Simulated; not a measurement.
# The vacancy V_Li (site 2) in Li5SbO5 (C2/m) at charge 0, part 2 of 2

How does the lattice of Li5SbO5 (C2/m) respond to V_Li (site 2) at charge 0, and which states lie at the filling edge? The model is a cell of 88 host atoms with 1 Li taken out.

Plane-wave PAW DFT, PBEsol; relaxation and single points of a defect supercell.

So far: Set-up; Relaxation, PBEsol.

## (3) Levels and charges at this geometry

Level of this step: plane-wave PAW DFT, PBEsol; single point of a neutral defect supercell on the structure relaxed with PBEsol.

The relaxed structure is kept and the sampling changed to a 2×2×2 shifted mesh. This run also reports how far each state near the gap is spread, and the spin density at the nuclei.

The sampling is now a 2×2×2 shifted mesh.

The input, q0_M1.point/input.yaml:

```yaml
crystal:
  checkpoint: "../q0_M1.relax.run"
  host: checkpoint
basis:
  ecutwfc: 420
  xc_grid: 2
hamiltonian:
  xc: pbesol
kpoints:
  mp_grid: { grid: [2, 2, 2], shift: [0.5, 0.5, 0.5] }
magnetization:
  spin_polarized: true
  initial_magnetization: 1
  spin_locking: { lock_magnetization: hard }
scf:
  occupations: { method: fermi_dirac, width: 0.01 }
  max_iter: 60
output:
  forces: true
  eigenvalues: true
  charged_corrections:
    epsilon: [3.28, 3.42, 3.24]
    static_epsilon: [[14.06, 0.0, 0.71], [0.0, 11.71, 0.0], [0.71, 0.0, 10.3]]
    defect_position: [0.5, 0.5, 0.75]
  eigenstates: { localisation: true }
  populations: true
  efg: {}
  band_densities: [{ bands: [v1, v1] }, { bands: [c1, c1] }]
  write_density: true
  write_potential: true
  volumetric_format: npy
  elf: true
checkpoint:
  read: "../q0_M1.relax.run"
  write: "../q0_M1.point.run"
  compress: false
  write_wavefunctions: false
  write_every: 100000
```

Run with:

```bash
dft run input.yaml --threads 4 --pin off --max-ram 7536MiB --backend cpu --events-out ev --progress --plain --runs-dir out
```

Numbers of over 12 decimals in the logs are rounded to 6 here.

What it wrote:

```text
[...]
crystal.checkpoint: the structure is that of <dir>, a `relax` run, at its step 6: its result, under pbesol at a charge of 0 e; 87 atoms read, 0 with a starting moment; crystal.structure_sha256 for this input is
Sb: output.efg is read without spin–orbit coupling, which moves field gradients at and beside such atoms by some per cent and up to a factor of two; PAW files take it under magnetization.noncollinear and magnetization.spin_orbit
[...]
Crystal: 87 atoms, lattice volume = 855.080 Å³
Basis set: ecut = 420 eV, 16739 PW (Γ), exchange–correlation on 144×144×160 points (8 copies of the dense FFT grid, shifted against one another)
Bands: 326, of which v1, the nominal top of the filled ones, is band 239 counted from 1 (238 counted from 0)
Symmetry: 1 space group operations
[...]
k-points: 4 of 8 (time reversal used)
[...]
Stability of the state it starts from, as read at its close in the collinear treatment: not read negative (Ritz values of 1 − χ₀K, real part plus size of imaginary part, from 0.95 to 1.1, by its mixing steps under no symmetry); [...]
Starting moments: Σ|m| = 1 μB on 87 of 87 sites; this step starts from the density that it was given
[...]
iter 1 solved again at ethr=2.69e-6 eV; its pass at ethr=3.10e-3 eV (dr2=1.28e-2 eV) is discarded
[...]
SCF iter  13: F=-81677.692109 eV  HF=-81677.692109 eV  |F-HF|=7.13e-10  |Δ(HF+E_count)|=   1.54e-9  Δρ=2.63e-7 (↑1.56e-7 ↓2.63e-7)  dr2=1.59e-9  dr2_m=8.70e-11  M=1.000 μB ∫|m|=1.116 μB  ethr=2.69e-12  ⟨swp⟩=6.0  Hψ=10512  notcnv=0
SCF 1 converged in 13 iterations: F = -81677.692109 eV  dr2 = 1.59e-9
[...]
SCF converged after 13 iterations
[...]
Magnetization: 1.0000 μB (239.0000 up, 238.0000 down)
Absolute magnetization: 1.1162 μB (∫|ρ↑−ρ↓|, with the PAW one-centre terms)
[...]
Per-site moments (μB) at R_I (Å): [(-3.3928077365177054e-5, 0.803022), (1.690593373152676e-5, 0.805565), (0.000976371, 0.804815), [... 84 left out ...]
Free energy (F): -81677.692109 eV
[...]
Internal energy: -81677.688441 eV  (E = F + TS)
E sigma→0 (E₀):  -81677.690275 eV
Entropy (-TS):   -0.003668 eV (-0.042 meV/atom)
Fermi energy:    4.816645 (↑ 6.499626, ↓ 4.815883) eV
[...]
--- Forces (eV/Å), atoms counted from 1 ---
  atom   1  Li     0.01222794     0.00202644     0.00970299
  atom   2  Li    -0.00121322     0.00100507     0.00025838
  [... 13 atoms left out ...]
  atom  16  Li    -0.00586129    -0.00177742     0.00411272
  [... 3 atoms left out ...]
  atom  20  O      0.03185286     0.00363660     0.03838889
  [... 1 atom left out ...]
  atom  22  O      0.02065931     0.00097958    -0.03334659
  [... 13 atoms left out ...]
  atom  36  Li    -0.00439391     0.00226011     0.00075038
  atom  37  Li     0.00467151     0.00251896    -0.00185941
  [... 34 atoms left out ...]
  atom  72  Sb    -0.02715214     0.00368913     0.01821169
  [... 5 atoms left out ...]
  atom  78  Li     0.00622366    -0.00075914    -0.00175393
  [... 3 atoms left out ...]
  atom  82  Sb     0.02454346     0.00436002    -0.01678161
  atom  83  O     -0.01952387     0.00067367     0.03374537
  [... 2 atoms left out ...]
  atom  86  O     -0.03243758     0.00392307    -0.03874186
  [... 1 atom left out ...]
  max |Σ_I F_I| component: 3.56e-5 eV/Å
--- PAW observables at the nuclei: V_zz in 10²¹ V/m², potentials from the cell's mean, atoms counted from 1 ---
  [... 30 lines on atoms farther from the defect left out ...]
  atom  16  Li V_zz =    +0.091904   η = 0.8584   by run symmetry: allowed
            electrostatic potential = -169.722762 V   contact ρ = 93.087627 e/Å³   contact ρ_s (e/Å³): all electrons -0.000834, valence -0.000708
  [... 6 lines on atoms farther from the defect left out ...]
  atom  20  O  V_zz =    +7.541815   η = 0.4670   by run symmetry: allowed
[...]
atom  22  O  V_zz =    +7.520451   η = 0.4231   by run symmetry: allowed
[...]
atom  36  Li V_zz =    +0.144941   η = 0.8267   by run symmetry: allowed
[...]
atom  37  Li V_zz =    +0.145279   η = 0.8089   by run symmetry: allowed
[...]
atom  72  Sb V_zz =   +16.735116   η = 0.2178   by run symmetry: allowed
[...]
atom  78  Li V_zz =    +0.091850   η = 0.8549   by run symmetry: allowed
[...]
atom  82  Sb V_zz =   +16.737815   η = 0.2180   by run symmetry: allowed
[...]
atom  83  O  V_zz =    +7.527000   η = 0.4203   by run symmetry: allowed
[...]
atom  86  O  V_zz =    +7.542571   η = 0.4668   by run symmetry: allowed
[...]
--- Band table (eV; the first three rows and the last of 8) ---
[...]
[... further k-points left out ...]
--- Löwdin populations: 87 sites ---
  site symbol       q [e]    m [muB]
     0     Li      2.2595    -0.0002
     1     Li      2.2462    -0.0002
  [... 13 atoms left out ...]
    15     Li      2.2566    -0.0011
  [... 3 atoms left out ...]
    19      O      6.9995     0.1212
  [... 1 atom left out ...]
    21      O      7.0103     0.1127
  [... 13 atoms left out ...]
    35     Li      2.2565    -0.0007
    36     Li      2.2565    -0.0007
  [... 34 atoms left out ...]
    71     Sb     12.8426    -0.0103
  [... 5 atoms left out ...]
    77     Li      2.2566    -0.0011
  [... 3 atoms left out ...]
    81     Sb     12.8427    -0.0103
    82      O      7.0105     0.1122
  [... 2 atoms left out ...]
    85      O      6.9996     0.1210
  [... 1 atom left out ...]
  spilling = 0.009398 (of n_electrons = 477.000000)
--- Band densities, each state counted as filled ---
  window                                       electrons  max residual (eV)  cut levels
  bands: [v1, v1]                    1.000000 + 1.000000             4.4e-7           0
  bands: [c1, c1]                    1.000000 + 1.000000             1.5e-4           0
```

It took 6.1 min on 4 threads of Arm Neoverse V1, shared host; peak memory 5.6 GiB.

Under PBEsol at a 2×2×2 shifted mesh the largest force component on this structure is 0.05 eV/Å.

From eigenstates.tsv, first k-point; energies on the run's zero. The participation number counts the atoms that a state is spread over, of 87; bands count from 0.

| spin | band | energy (eV) | occupation | participation | largest share on | share |
| --- | --- | --- | --- | --- | --- | --- |
| down | 232 | 4.710 | 1.00 | 18.6 | O41 | 0.08 |
| down | 233 | 4.724 | 1.00 | 16.0 | O8 | 0.09 |
| down | 234 | 4.740 | 1.00 | 24.0 | O84 | 0.07 |
| down | 235 | 4.749 | 1.00 | 33.8 | O85 | 0.06 |
| down | 236 | 4.755 | 1.00 | 37.3 | O21 | 0.05 |
| down | 237 | 4.777 | 0.98 | 29.9 | O30 | 0.06 |
| down | 238 | 4.864 | 0.01 | 15.6 | O20 | 0.10 |
| down | 239 | 8.460 | 0.00 | 61.5 | Sb39 | 0.03 |
| down | 240 | 8.790 | 0.00 | 55.9 | Sb6 | 0.03 |
| down | 241 | 8.875 | 0.00 | 49.9 | Sb17 | 0.04 |
| down | 242 | 9.096 | 0.00 | 45.5 | Sb17 | 0.04 |
| up | 233 | 4.694 | 1.00 | 40.4 | O19 | 0.04 |
| up | 234 | 4.713 | 1.00 | 20.7 | O84 | 0.08 |
| up | 235 | 4.718 | 1.00 | 34.6 | O52 | 0.05 |
| up | 236 | 4.726 | 1.00 | 32.6 | O19 | 0.05 |
| up | 237 | 4.737 | 1.00 | 28.0 | O10 | 0.06 |
| up | 238 | 4.752 | 1.00 | 29.8 | O30 | 0.05 |
| up | 239 | 8.445 | 0.00 | 61.7 | Sb39 | 0.03 |
| up | 240 | 8.770 | 0.00 | 55.7 | Sb6 | 0.03 |
| up | 241 | 8.857 | 0.00 | 50.0 | Sb17 | 0.04 |
| up | 242 | 9.077 | 0.00 | 45.3 | Sb39 | 0.04 |
| up | 243 | 9.959 | 0.00 | 23.9 | Li24 | 0.11 |

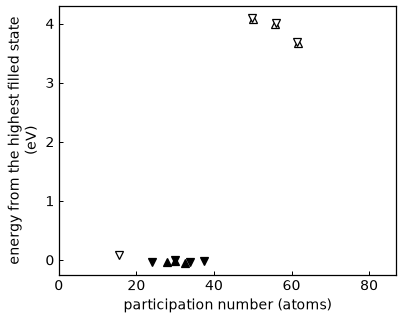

States next to the filling edge at the first k-point: energy against spread. Filled marks are occupied, open marks empty; triangles up and down are the spins.

Valence electrons by atom (Löwdin), nearest atoms first, with the excess over far atoms of the same element, which can also hold differences between inequivalent host sites (the log counts sites from 0):

| atom | distance from the centre (Å) | electrons | excess |
| --- | --- | --- | --- |
| O83 | 2.06 | 7.011 | -0.037 |
| O22 | 2.07 | 7.010 | -0.037 |
| O20 | 2.29 | 6.999 | -0.048 |
| O86 | 2.30 | 7.000 | -0.048 |
| Li16 | 2.43 | 2.257 | -0.001 |
| Li78 | 2.44 | 2.257 | -0.001 |
| Sb72 | 2.89 | 12.843 | -0.038 |
| Sb82 | 2.90 | 12.843 | -0.038 |

The largest moments in the atoms' spheres: O20 0.10, O86 0.10, O22 0.09, O83 0.09, O9 0.08, O76 0.08 μB.

Isotropic hyperfine couplings from the contact spin densities (Fermi contact term with core polarisation, no dipolar part), the largest:

| atom | isotope | distance from the centre (Å) | contact spin density (e/Å³) | A (MHz) |
| --- | --- | --- | --- | --- |
| Sb82 | 121Sb | 2.90 | -0.660 | -105.3 |
| Sb72 | 121Sb | 2.89 | -0.660 | -105.2 |
| Sb50 | 121Sb | 5.14 | -0.0954 | -15.2 |
| Sb39 | 121Sb | 5.15 | -0.0951 | -15.2 |
| Sb61 | 121Sb | 5.15 | -0.0891 | -14.2 |
| Sb28 | 121Sb | 5.15 | -0.0886 | -14.1 |
| Sb6 | 121Sb | 4.96 | -0.0441 | -7.0 |
| Sb17 | 121Sb | 4.97 | -0.0439 | -7.0 |
| Li68 | 7Li | 5.79 | -0.0150 | -3.9 |
| O22 | 17O | 2.07 | 0.0327 | -2.9 |

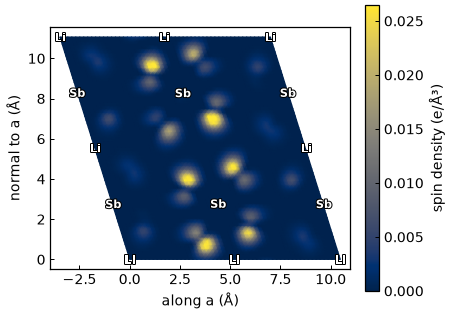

Spin density in the ac plane at fractional y = 0.500, through the centre, with atoms of Li and Sb within 0.45 Å of it.

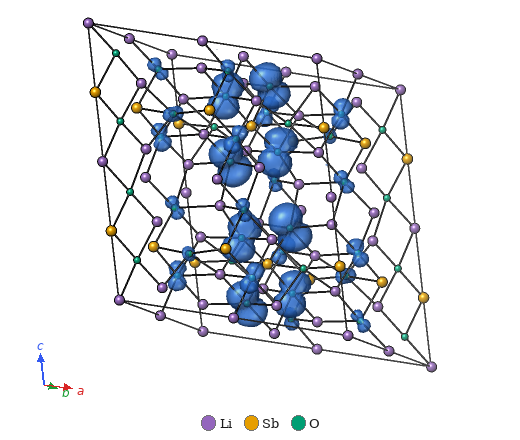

Surface of spin density = 0.0085 e/Å³, which holds about 70 % of the integral of its size. Bonds to atoms that aren't drawn are left out.

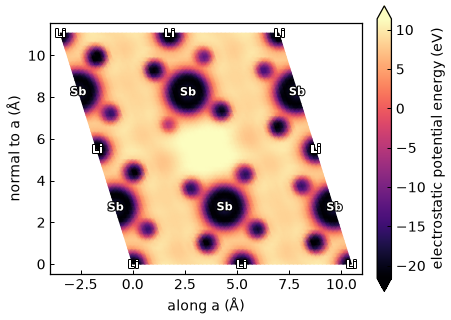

Electrostatic potential energy in the ac plane at fractional y = 0.500, through the centre, with atoms of Li and Sb within 0.45 Å of it. With pseudopotentials it is smooth inside the atoms' cores, unlike the true potential.

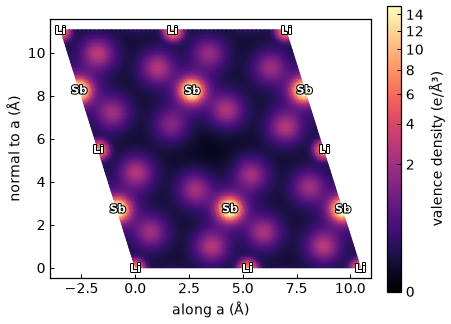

Valence density in the ac plane at fractional y = 0.500, through the centre, with atoms of Li and Sb within 0.45 Å of it. It is the smooth field of the valence electrons, not physical close to the nuclei. The colour scale is stretched toward low values.

From the caveats of place-levels on the PBEsol run of this state at a 2×2×2 shifted mesh, each cut to its opening words:

- charge 0 (1 μB): its alignment with the host at atomic sites is doubtful: the mean over the far sites moves by -0.0501 eV from their farther parts to their nearer, more than [...]
- charge 0 (1 μB): its displacements don't fall off away from the defect: farther atoms stand 0.087 Å off the host's places

## (4) Summary of results

```yaml
charge: 0
total_moment: 1.00 μB, locked in the input
energy_gained_in_the_first_finished_relaxation_of_this_state_as_set_up: 1.32 eV, from the randomly displaced start
largest_displacement_from_the_ideal_sites: 0.26 Å
atoms_nearest_to_the_centre: O 2.06, O 2.07, O 2.29, O 2.30, Li 2.43, Li 2.44 Å
states_at_the_filling_edge: filled in part
largest_moment_in_an_atom_s_sphere: 0.10 μB on O20; 3 others come within a tenth of that
```

What this shows: At charge 0 the cell relaxes by 1.32 eV from its start (a figure that depends in part on that start) in its first finished relaxation; after the last one (PBEsol) atoms stand up to 0.26 Å from the ideal sites. place-levels (PBEsol) holds charge 0 at 1 μB, and puts (+1/0) at 0.00 eV (with band filling) and (0/−1) at 0.20 eV above the valence top, with a gap of 3.13 eV. The energy fell by 1.318 eV from the randomly displaced start; against the sites as typed, O74 ends farthest off, by 0.26 Å, once the mean shift is taken out. Under PBEsol at a 2×2×2 shifted mesh, some levels at the filling edge are filled in part, under a smearing of 0.01 eV. What this leaves open: the images are only 8.1 Å apart; PBEsol makes the gap too small and tends to spread out bound carriers; spin–orbit coupling, which can matter with heavy atoms, is left out.

[Logs are printed without paths, hosts, clocks, repeated set-up lines and the standing remarks that a program may print on its own settings, such as how far it seeks lower states.]

[Hosts, paths, dates, database ids (printed as entryN), source tags and the programs' standing remarks are cut or masked in the printed files.]

[A defect's name tells the site on which it was built; relaxed atoms can leave that site.]

[For some hosts the program warned that the k-mesh of the response run may be too coarse for force constants and the static dielectric constant; such warnings are not shown here.]
